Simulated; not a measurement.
# Single-point calculation of Cr$_{3}$N$_{4}$ (part 1 of 3)

System: Cr$_{3}$N$_{4}$ (Pm-3m, 7 atoms in the cell).
Method: DFT, PBE, plane waves, PAW, spin-polarised.

The structure was made by swapping elements on the sites of another compound; it need not be a known phase.

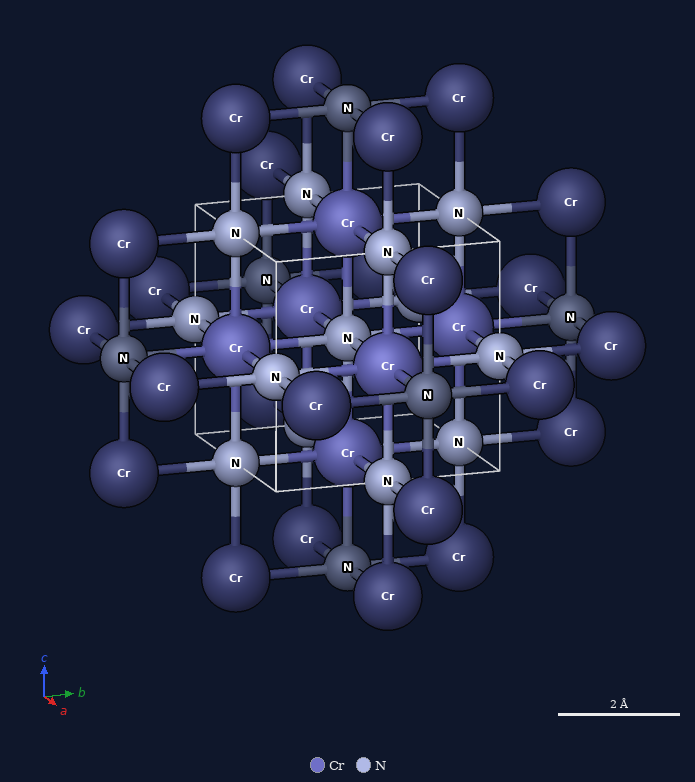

*The structure as given in the input (ball-and-stick view of the cell of the calculation, seen slightly off an axis; neighbours outside the cell are drawn fainter).*

Near neighbours in the crystal (not all of them lie inside the picture): Cr has 6 N at 1.97 Å; N has 6 Cr at 1.97 Å; N has 4 Cr at 1.97 Å.

Key numbers

```json
{"quantity": "outcome", "value": "converged"}
{"quantity": "space group (tolerance 0.01 Å)", "value": "Pm-3m (221)"}
{"quantity": "electrons treated", "value": "62"}
{"quantity": "free energy", "value": "−11670.0994 eV"}
{"quantity": "Fermi energy", "value": "15.250 eV"}
{"quantity": "gap on the k-point mesh", "value": "none (metallic)"}
{"quantity": "net moment of the cell", "value": "1.17 μB"}
{"quantity": "integrated absolute moment", "value": "4.46 μB"}
{"quantity": "pressure", "value": "2.60 GPa"}
{"quantity": "largest force (length of the vector)", "value": "under 0.001 eV/Å"}
{"quantity": "hardware", "value": "2 threads of AMD EPYC 7571, 32 GiB of memory available, shared host"}
{"quantity": "wall time", "value": "94 s (CPU time 3 min)"}
{"quantity": "peak memory", "value": "0.61 GiB"}
```

Settings chosen away from the usual ones: kpoints.mp_grid.grid set to [5, 5, 5] (from [10, 10, 10]); scf.occupations.width removed; scf.occupations.method set to tetrahedron (from gaussian). These settings are looser than, or depart from, a standard set-up, so the numbers are not reference values for this system. The program warns: the state was not tested for a lower one; forces and stress from tetrahedron occupations may miss the slope of the energy.

Input
```yaml
crystal:
  lattice:
    - [3.9487332309, 0.0, 0.0]
    - [0.0, 3.9487332309, 0.0]
    - [0.0, 0.0, 3.9487332309]
  atoms:
    - { symbol: Cr, position: [0.5, 0.5, 0.0], spin: 0.2 }
    - { symbol: Cr, position: [0.0, 0.5, 0.5], spin: 0.2 }
    - { symbol: Cr, position: [0.5, 0.0, 0.5], spin: 0.2 }
    - { symbol: "N", position: [0.5, 0.5, 0.5], spin: 0.2 }
    - { symbol: "N", position: [0.5, 0.0, 0.0], spin: 0.2 }
    - { symbol: "N", position: [0.0, 0.5, 0.0], spin: 0.2 }
    - { symbol: "N", position: [0.0, 0.0, 0.5], spin: 0.2 }
basis:
  ecutwfc: 420
kpoints:
  mp_grid: { grid: [5, 5, 5] }
hamiltonian:
  xc: pbe
scf:
  occupations: { method: tetrahedron }
output:
  forces: true
  eigenvalues: true
  stress: true
magnetization:
  spin_polarized: true
```

Launched with:
```bash
dft run input.yaml --threads 2 --pin off --max-ram 5120MiB --backend cpu --events-out ev --progress --plain --runs-dir out
```

Output
```
Warning: output.forces, output.stress, relax.cell or npt_langevin: where a Kohn–Sham band that disperses or a degenerate level is filled in part under the method tetrahedron, the forces or the stress that this run publishes need not agree with its energy (scf.occupations.method in the input reference, under Limitations); prefer a smearing scheme for the forces or the stress
band count auto-derived: 40 (N_el = 62.0; filled up to band 31; 39 by the electrons, moments and atoms)
Engine: dft, x86_64-unknown-linux-gnu
Pseudopotentials: kind: paw
Pseudopotential: Cr, paw, valence charge 14, recommended cutoff 420 eV (normal), Cr.paw
Pseudopotential: N, paw, valence charge 5, recommended cutoff 420 eV (normal), N.paw
Functional definition: PBE
  parameter kappa = 0.804
  parameter beta = 0.06672455060314922
  exchange = pbe_x(kappa = kappa, mu = beta*pi^2/3)
  correlation = pbe_c(beta = beta)
Crystal: 7 atoms, lattice volume = 61.571 Å³
Basis set: ecut = 420 eV, 1213 PW (Γ), exchange–correlation on 54×54×54 points (8 copies of the dense FFT grid, shifted against one another)
Bands: 40, of which v1, the nominal top of the filled ones, is band 31 counted from 1 (30 counted from 0)
Symmetry: 48 space group operations
Space group: Pm-3m (ITA 221), of the structure as read, at distance tolerance 3.9e-5 Å
Magnetic group: BNS 221.92 (UNI 1594), of the structure as read, at distance tolerance 3.9e-5 Å
k-points: 10 of 125
Non-local potential: Cr, projectors of the file, l = 0: 3, l = 1: 2, l = 2: 3, l = 3: 1
Non-local potential: N, projectors of the file, l = 0: 2, l = 1: 2, l = 2: 1
PAW form: soft (Blöchl's): semilocal exchange-correlation on the pseudo side does not see the compensation charge
PAW one-centre angular grid: Cr, 590 points (default); XC on 64 Gauss nodes
PAW one-centre angular grid: N, 110 points (default); XC on 64 Gauss nodes
Initial density: superposition of atomic densities (chi_scale 0.1, normalization cell, long waves kept (reshape's long-wave potential 0.01 eV rms))
Starting moments: Σ|m| = 1.4 μB on 7 of 7 sites
Initial wavefunctions: pseudopotential atomic-orbital guess
Functional: x = pbe(κ = 0.804, μ = 0.2195149727645171), c = pbe(β = 0.06672455060314922)
SCF iter   1: F=—  HF=-11675.860006 eV  |F-HF|=—  |Δ(HF+E_count)|=         —  Δρ=1.25e-1 (↑1.24e-1 ↓1.25e-1)  dr2=4.00e1  dr2_m=1.03e-1  M=0.415 μB ∫|m|=0.418 μB  β_m=0.30  ethr=3.10e-3  ⟨swp⟩=5.7  Hψ=2675  notcnv=0
preconditioner: auto → Kerker (q_TF=auto, 2.731 Å⁻¹)  [metal: no gap  n_scr=18 (ndim 8)  ℏωp=29.2 eV  f_vac=0.000]
spin=Collinear: Kerker preconditioning applied to the charge; magnetization (m = ρ↑ − ρ↓) channel mixes plain (no charge-response kernel on spin).
SCF iter   2: F=—  HF=-11670.304699 eV  |F-HF|=—  |Δ(HF+E_count)|=    5.56e0  Δρ=3.21e-2 (↑3.21e-2 ↓3.20e-2)  dr2=1.44e0  dr2_m=3.92e-2  M=0.486 μB ∫|m|=0.487 μB  β_m=0.30  ethr=3.10e-3  ⟨swp⟩=3.1  Hψ=1828  notcnv=0  defer=30
SCF iter   3: F=—  HF=-11670.112360 eV  |F-HF|=—  |Δ(HF+E_count)|=   1.92e-1  Δρ=2.23e-2 (↑2.23e-2 ↓2.08e-2)  dr2=7.40e-1  dr2_m=2.77e-2  M=0.405 μB ∫|m|=0.407 μB  β_m=0.30  ethr=2.33e-3  ⟨swp⟩=2.1  Hψ=1058  notcnv=0  defer=26
SCF iter   4: F=—  HF=-11670.006483 eV  |F-HF|=—  |Δ(HF+E_count)|=   1.06e-1  Δρ=1.71e-2 (↑1.63e-2 ↓1.71e-2)  dr2=5.27e-1  dr2_m=1.54e-2  M=0.386 μB ∫|m|=0.387 μB  β_m=0.30  ethr=1.19e-3  ⟨swp⟩=2.1  Hψ=1294  notcnv=0  defer=26
SCF iter   5: F=—  HF=-11670.016349 eV  |F-HF|=—  |Δ(HF+E_count)|=   9.87e-3  Δρ=1.32e-2 (↑1.32e-2 ↓1.31e-2)  dr2=3.60e-1  dr2_m=1.05e-2  M=0.343 μB ∫|m|=0.345 μB  β_m=0.30  ethr=8.51e-4  ⟨swp⟩=2.6  Hψ=1513  notcnv=0  defer=30
SCF iter   6: F=—  HF=-11669.995538 eV  |F-HF|=—  |Δ(HF+E_count)|=   2.08e-2  Δρ=1.19e-2 (↑1.08e-2 ↓1.19e-2)  dr2=3.49e-1  dr2_m=6.70e-3  M=0.316 μB ∫|m|=0.318 μB  β_m=0.30  ethr=5.80e-4  ⟨swp⟩=2.2  Hψ=1235  notcnv=0  defer=30
SCF iter   7: F=—  HF=-11669.974796 eV  |F-HF|=—  |Δ(HF+E_count)|=   2.07e-2  Δρ=4.89e-3 (↑4.04e-3 ↓4.89e-3)  dr2=3.94e-2  dr2_m=4.57e-3  M=0.291 μB ∫|m|=0.294 μB  β_m=0.30  ethr=5.63e-4  ⟨swp⟩=2.0  Hψ=1017  notcnv=0  defer=28
Mixer restart at iter 7: flushing history
spin-set hold released at iteration 7 (site moments contracting): the magnetisation degrees of freedom join the quasi-Newton model from the next iteration; the mixer history was flushed
SCF iter   8: F=—  HF=-11669.974892 eV  |F-HF|=—  |Δ(HF+E_count)|=   9.60e-5  Δρ=3.03e-3 (↑2.72e-3 ↓3.03e-3)  dr2=6.56e-3  dr2_m=3.07e-3  M=0.271 μB ∫|m|=0.276 μB  β_m=0.30  ethr=6.36e-5  ⟨swp⟩=2.0  Hψ=1138  notcnv=0  defer=28
SCF iter   9: F=—  HF=-11669.974866 eV  |F-HF|=—  |Δ(HF+E_count)|=   2.68e-5  Δρ=2.38e-3 (↑1.86e-3 ↓2.38e-3)  dr2=3.29e-3  dr2_m=2.18e-3  M=0.257 μB ∫|m|=0.265 μB  β_m=0.28  ethr=1.06e-5  ⟨swp⟩=2.0  Hψ=1101  notcnv=0  defer=28
SCF iter  10: F=—  HF=-11669.976284 eV  |F-HF|=—  |Δ(HF+E_count)|=   1.42e-3  Δρ=1.82e-3 (↑1.52e-3 ↓1.82e-3)  dr2=2.21e-3  dr2_m=1.31e-3  M=0.231 μB ∫|m|=0.247 μB  β_m=0.35  ethr=5.30e-6  ⟨swp⟩=1.6  Hψ=793  notcnv=0  defer=28
SCF iter  11: F=—  HF=-11669.977807 eV  |F-HF|=—  |Δ(HF+E_count)|=   1.52e-3  Δρ=7.76e-4 (↑7.25e-4 ↓7.76e-4)  dr2=4.37e-4  dr2_m=2.74e-4  M=0.180 μB ∫|m|=0.219 μB  β_m=0.68  ethr=3.57e-6  ⟨swp⟩=2.0  Hψ=1200  notcnv=0  defer=28
SCF iter  12: F=—  HF=-11669.978502 eV  |F-HF|=—  |Δ(HF+E_count)|=   6.95e-4  Δρ=3.49e-4 (↑3.41e-4 ↓3.49e-4)  dr2=9.58e-7  dr2_m=6.69e-5  M=0.119 μB ∫|m|=0.171 μB  β_m=0.84  ethr=7.05e-7  ⟨swp⟩=2.5  Hψ=1324  notcnv=0  defer=28
SCF iter  13: F=—  HF=-11669.979635 eV  |F-HF|=—  |Δ(HF+E_count)|=   1.13e-3  Δρ=2.99e-4 (↑2.89e-4 ↓2.99e-4)  dr2=4.11e-6  dr2_m=4.82e-5  M=0.106 μB ∫|m|=0.152 μB  β_m=0.65  ethr=1.55e-9  ⟨swp⟩=3.7  Hψ=2102  notcnv=0  defer=28
SCF iter  14: F=—  HF=-11669.979694 eV  |F-HF|=—  |Δ(HF+E_count)|=   5.88e-5  Δρ=2.24e-4 (↑2.24e-4 ↓7.23e-5)  dr2=4.20e-5  dr2_m=7.17e-6  M=0.070 μB ∫|m|=0.095 μB  β_m=0.84  ethr=1.55e-9  ⟨swp⟩=4.0  Hψ=2206  notcnv=0  defer=28
SCF iter  15: F=—  HF=-11669.980165 eV  |F-HF|=—  |Δ(HF+E_count)|=   4.70e-4  Δρ=9.32e-5 (↑4.38e-5 ↓9.32e-5)  dr2=8.26e-6  dr2_m=1.04e-6  M=0.050 μB ∫|m|=0.063 μB  β_m=0.92  ethr=1.55e-9  ⟨swp⟩=3.8  Hψ=2095  notcnv=0  defer=28
SCF iter  16: F=—  HF=-11669.979591 eV  |F-HF|=—  |Δ(HF+E_count)|=   5.73e-4  Δρ=8.98e-5 (↑2.42e-5 ↓8.98e-5)  dr2=6.34e-6  dr2_m=9.88e-7  M=0.052 μB ∫|m|=0.068 μB  β_m=0.84  ethr=1.55e-9  ⟨swp⟩=2.8  Hψ=1598  notcnv=0  defer=28
SCF iter  17: F=—  HF=-11669.980161 eV  |F-HF|=—  |Δ(HF+E_count)|=   5.70e-4  Δρ=3.25e-5 (↑1.52e-5 ↓3.25e-5)  dr2=8.61e-7  dr2_m=1.81e-7  M=0.050 μB ∫|m|=0.064 μB  β_m=0.79  ethr=1.55e-9  ⟨swp⟩=2.7  Hψ=1398  notcnv=0  defer=28
SCF iter  18: F=—  HF=-11669.980157 eV  |F-HF|=—  |Δ(HF+E_count)|=   4.08e-6  Δρ=2.20e-5 (↑7.70e-6 ↓2.20e-5)  dr2=3.84e-7  dr2_m=7.10e-8  M=0.050 μB ∫|m|=0.064 μB  β_m=0.89  ethr=1.39e-9  ⟨swp⟩=2.0  Hψ=955  notcnv=0  defer=28
SCF iter  19: F=—  HF=-11669.980155 eV  |F-HF|=—  |Δ(HF+E_count)|=   1.91e-6  Δρ=1.32e-5 (↑2.92e-6 ↓1.32e-5)  dr2=1.27e-7  dr2_m=2.19e-8  M=0.049 μB ∫|m|=0.064 μB  β_m=0.95  ethr=6.19e-10  ⟨swp⟩=2.0  Hψ=1111  notcnv=0  defer=28
iter 20 did not close the SCF: its close was put off for a magnetic moment that had not settled (scf_convergence_deferred on its scf_iter line)
SCF iter  20: F=-11669.980155 eV  HF=-11669.980155 eV  |F-HF|=2.62e-8  |Δ(HF+E_count)|=   1.76e-7  Δρ=6.84e-6 (↑9.40e-7 ↓6.84e-6)  dr2=3.15e-8  dr2_m=6.29e-9  M=0.049 μB ∫|m|=0.064 μB  β_m=0.97  ethr=1.61e-10  ⟨swp⟩=5.8  Hψ=2260  notcnv=0
iter 21 did not close the SCF: its close was put off for a magnetic moment that had not settled (scf_convergence_deferred on its scf_iter line)
SCF iter  21: F=-11669.980155 eV  HF=-11669.980155 eV  |F-HF|=5.68e-9  |Δ(HF+E_count)|=   5.17e-8  Δρ=3.45e-6 (↑3.75e-7 ↓3.45e-6)  dr2=6.97e-9  dr2_m=1.95e-9  M=0.049 μB ∫|m|=0.064 μB  β_m=0.99  ethr=5.08e-11  ⟨swp⟩=1.4  Hψ=1992  notcnv=0
iter 22 did not close the SCF: its close was put off for a magnetic moment that had not settled (scf_convergence_deferred on its scf_iter line)
SCF iter  22: F=-11669.980156 eV  HF=-11669.980156 eV  |F-HF|=1.93e-9  |Δ(HF+E_count)|=   7.12e-7  Δρ=1.52e-6 (↑5.10e-7 ↓1.52e-6)  dr2=2.18e-9  dr2_m=2.44e-10  M=0.049 μB ∫|m|=0.065 μB  β_m=0.99  ethr=1.12e-11  ⟨swp⟩=1.0  Hψ=2110  notcnv=0
iter 23 did not close the SCF: its close was put off for a magnetic moment that had not settled (scf_convergence_deferred on its scf_iter line)
SCF iter  23: F=-11669.980155 eV  HF=-11669.980155 eV  |F-HF|=6.95e-10  |Δ(HF+E_count)|=   1.84e-7  Δρ=1.08e-6 (↑8.56e-8 ↓1.08e-6)  dr2=8.15e-10  dr2_m=1.64e-10  M=0.049 μB ∫|m|=0.065 μB  β_m=1.00  ethr=3.51e-12  ⟨swp⟩=1.1  Hψ=1749  notcnv=0
SCF iter  24: F=-11669.980156 eV  HF=-11669.980156 eV  |F-HF|=1.82e-12  |Δ(HF+E_count)|=   1.23e-7  Δρ=5.28e-8 (↑5.28e-8 ↓4.51e-8)  dr2=2.51e-12  dr2_m=7.43e-13  M=0.049 μB ∫|m|=0.065 μB  ethr=1.31e-12  ⟨swp⟩=1.0  Hψ=2015  notcnv=0
SCF 1 converged in 24 iterations: F = -11669.980156 eV  dr2 = 2.51e-12
  greatest PAW one-centre occupation: 1.000 electrons in one spin orbital (limit 2), on the Cr atom at site 2 (counted from 0), in its partial waves of l = 0
Initial density: read from a saved state, or passed on in memory by an earlier SCF of this step, an earlier step, the calling program or the single point that the run made first
Starting moments: Σ|m| = 1.4 μB on 7 of 7 sites; this step starts from the density that it was given
Initial wavefunctions: those read from a saved state, or passed on in memory by an earlier step or the calling program
iter 1 solved again at ethr=3.93e-6 eV; its pass at ethr=3.10e-3 eV (dr2=2.44e-3 eV) is discarded
```
